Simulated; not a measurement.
# How much light does one layer of PtTe₂ absorb?

A sheet of PtTe₂, a = 4.023 Å in the plane. Its cell was built from a single layer of PtSe₂, with all Se replaced by Te. The program computed the response with PBE, for independent particles, on a mesh of 15 × 15 × 1 k-points, with Gaussian lines of 0.08 eV full width, widened afterwards by a Gaussian of 0.20 eV. The curve is for a free sheet in a vacuum, with light falling on it at a right angle.

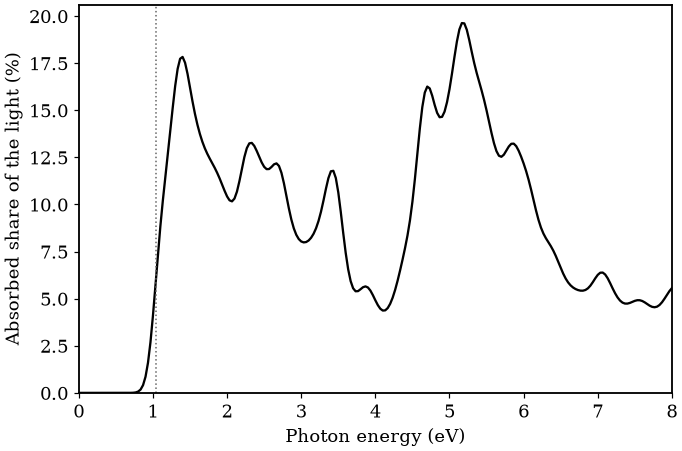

The dotted line marks the smallest vertical gap on the mesh, 1.04 eV. In the range drawn absorption is strongest at 5.2 eV, where the sheet takes up 19.6 % of the light. The first maximum lies at 1.4 eV with 17.8 %. At 2 eV it absorbs 10.4 %.

The attraction between electron and hole, which binds excitons especially strongly in sheets, is left out. Local fields are left out too. The smallest gap of all, 0.79 eV on the mesh, is indirect; the weak absorption that sets in there needs phonons and is missing here. Two errors of the gap work against each other: PBE as a rule makes it too small, and leaving out spin–orbit coupling, which is sizeable for Pt and Te, as a rule makes it too large.

Cost of the run (SCF and optical response, PBE, Te2Pt, 3 atoms, k-mesh 8×8×1, cutoff 420 eV, dense mesh 15×15×1): 26 s of wall time on 4 threads of Arm Neoverse V2, shared host.
